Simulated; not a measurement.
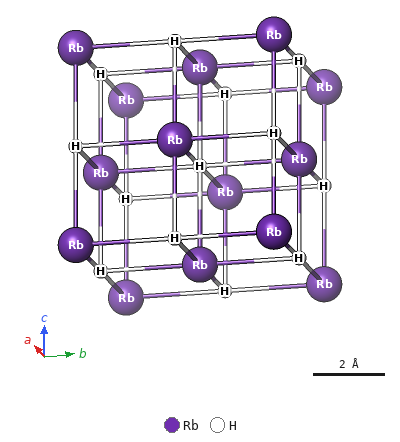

*The structure (ball-and-stick view of the cell 4 times as large as that of the calculation, set on its symmetry axes, seen at an oblique angle). An atom can appear more than once, as a periodic image.*

## Run report: RbH, single-point calculation

The run: single-point calculation of RbH (Fm-3m, 2 atoms in the cell). Method and program: DFT LDA, scalar-relativistic, plane waves, PAW, no spin polarisation.

The structure was made by swapping elements on the sites of another compound; it need not be a known phase. It belongs to a series of runs on one base structure; here: band edges sought over the zone.

**Input**
```yaml
crystal:
  lattice:
    - [0.0, 2.8926260412, 2.8926260412]
    - [2.8926260412, 0.0, 2.8926260412]
    - [2.8926260412, 2.8926260412, 0.0]
  atoms:
    - { symbol: Rb, position: [0.0, 0.0, 0.0] }
    - { symbol: H, position: [0.5, 0.5, 0.5] }
basis:
  ecutwfc: 420
kpoints:
  mp_grid: { grid: [8, 8, 8] }
  band_path: { path: [VBM, CBM], npoints: 2 }
hamiltonian:
  xc: lda
scf:
  occupations: { method: gaussian, width: 0.02 }
output:
  forces: true
  stress: true
  eigenvalues: true
checkpoint:
  read: start.run
  write: ck
  compress: false
  write_wavefunctions: false
  write_every: 100000
```

Run on 1 thread of Arm Neoverse V1, 24 GiB of memory available, shared host.

Launched with:
```bash
dft run input.yaml --threads 1 --pin off --max-ram 2560MiB --backend cpu --events-out ev --progress --plain --runs-dir out
```

**What the program printed**
```
Engine: dft, aarch64-unknown-linux-gnu
Pseudopotentials: kind: paw
Pseudopotential: Rb, paw, valence charge 9, recommended cutoff 420 eV (normal), Rb.paw
Pseudopotential: H, paw, valence charge 1, recommended cutoff 420 eV (normal), H.paw
Functional definition: SPW92
  exchange = slater_x
  correlation = pw_c
Crystal: 2 atoms, lattice volume = 48.407 Å³
Basis set: ecut = 420 eV, 941 PW (Γ)
Bands: 9, of which v1, the nominal top of the filled ones, is band 5 counted from 1 (4 counted from 0)
Symmetry: 48 space group operations
Space group: Fm-3m (ITA 225), of the structure as read, at distance tolerance 3.6e-5 Å
k-points: 29 of 512
Non-local potential: Rb, projectors of the file, l = 0: 3, l = 1: 2, l = 2: 2
Non-local potential: H, projectors of the file, l = 0: 2, l = 1: 1
PAW form: soft (Blöchl's): semilocal exchange-correlation on the pseudo side does not see the compensation charge
PAW frozen core: Rb, regenerated for the run's functional, and the local potential with it (the file was generated under x = pbe(κ = 0.804, μ = 0.2195149727645171), c = pbe(β = 0.06672455060314922))
PAW one-centre angular grid: Rb, 110 points (default); XC on 64 Gauss nodes
PAW one-centre angular grid: H, 110 points (default); XC on 64 Gauss nodes
Initial density: read from a saved state, or passed on in memory by an earlier SCF of this step, an earlier step, the calling program or the single point that the run made first
Initial wavefunctions: pseudopotential atomic-orbital guess
Functional: x = slater, c = lda
iter 1 solved again at ethr=1.03e-8 eV; its pass at ethr=3.10e-3 eV (dr2=1.03e-6 eV) is discarded
SCF iter   1: F=—  HF=-3186.785048 eV  |F-HF|=—  |Δ(HF+E_count)|=         —  Δρ=3.01e-7  dr2=1.88e-11  ethr=1.03e-8  ⟨swp⟩=4.3  Hψ=3207  notcnv=0
eigensolver tolerance schedule: the retry pair's looser diagonalisation over-reported the residual by 54882.10 of it (diagonalisation noise at 0.22 of the residual, at the tolerance the schedule requests for it); recorded, not acted on — ethr = c·dr2/N_el stays at c = 1.0e-1
preconditioner: auto → none  [insulator: Δε(μ)=2.425 eV  Ē_g=13.980 eV  σ=0.020 eV  W_gap=1.00  n_scr=8 (ndim 8)  ℏωp=15.1 eV  f_vac=0.007  D(μ)=0.00/eV (n_scr^D=0)  ε∞_Penn≈2.2]
SCF iter   2: F=-3186.785048 eV  HF=-3186.785048 eV  |F-HF|=8.19e-12  |Δ(HF+E_count)|=   1.18e-9  Δρ=1.52e-7  dr2=1.20e-11  ethr=1.00e-12  ⟨swp⟩=5.9  Hψ=1204  notcnv=0
SCF 1 converged in 2 iterations: F = -3186.785048 eV  dr2 = 1.20e-11
  greatest PAW one-centre occupation: 0.974 electrons in one spin orbital (limit 2), on the Rb atom at site 0 (counted from 0), in its partial waves of l = 0
NSCF: frozen V_eff on 16 k-points
NSCF: frozen V_eff on 16 k-points
NSCF: frozen V_eff on 6 k-points
NSCF: frozen V_eff on 3 k-points
NSCF: frozen V_eff on 3 k-points
NSCF: frozen V_eff on 3 k-points
NSCF: frozen V_eff on 3 k-points
NSCF: frozen V_eff on 3 k-points
NSCF: frozen V_eff on 3 k-points
SCF converged after 2 iterations
Free energy (F): -3186.785048 eV
Harris-Foulkes:  -3186.785048 eV  (|F-HF|=8.19e-12)
Internal energy: -3186.785048 eV  (E = F + TS)
E sigma→0 (E₀):  -3186.785048 eV
Fermi energy:    4.105078 eV
--- Per-component energies (eV) ---
  E_band       = -86.175252
  E_kinetic    = 205.930150
  E_local      = -552.632912  (includes V_loc(G=0)·N_el)
  E_nonlocal   = 178.818837
  E_hartree    = 134.959797
  E_xc         = -137.842764
  E_vxc        = -147.836432  (∫ρ·V_xc dr)
  E_paw        = -2523.991470  (= ΣΔE_a)
  E_vpaw       = -40.373453  (= ΣTr[D̂ρ^β])
  E_aug_tail   = -0.001017  (compensation charges beyond the density's cutoff)
  E_ewald      = -492.296928
  E_core_change = 0.271259  (= ΣΔE_core)
  E_smearing   = -0.000000  (= −TS)
  E_closure    = 0.000000  (closes the sum)
  Σ components = -3186.785048   (vs F -3186.785048, Δ=0.00e0)
--- Forces (eV/Å), atoms counted from 1 ---
  atom   1  Rb     0.00000000    -0.00000000    -0.00000000
  atom   2  H      0.00000000    -0.00000000     0.00000000
  max |Σ_I F_I| component: 1.08e-30 eV/Å
--- Stress (GPa, compression-positive) ---
        0.008357      -0.000000      -0.000000
       -0.000000       0.008357      -0.000000
       -0.000000      -0.000000       0.008357
  P = ⅓ Tr σ = 0.0084 GPa (0.084 kbar)
--- Band table (eV; the first three rows and the last of 29) ---
  k-point 0: bands = ["-23.2505", "-7.0473", "-7.0473", "-7.0473", "0.5749", "9.5405", "9.5405", "9.5405", "10.0131"]
  k-point 1: bands = ["-23.2408", "-7.1723", "-7.0596", "-7.0596", "0.8536", "8.7640", "9.6554", "9.6554", "9.8154"]
  k-point 2: bands = ["-23.2172", "-7.4525", "-7.0888", "-7.0888", "1.5633", "7.2527", "9.5174", "9.5174", "9.9228"]
  k-point 28: bands = ["-23.1619", "-7.4986", "-7.4986", "-7.3253", "2.2659", "7.5824", "7.5824", "9.0032", "13.2115"]
```

**Summary**

- outcome: converged
- space group (tolerance 0.01 Å): Fm-3m (225)
- electrons treated: 10
- free energy: −3186.7850 eV
- Fermi energy: 4.105 eV
- gap on the k-point mesh: 2.43 eV
- gap on the band path: 2.43 eV
- pressure: 0.01 GPa
- largest force (length of the vector): under 0.001 eV/Å
- wall time: 1.8 s
- peak memory: 0.26 GiB
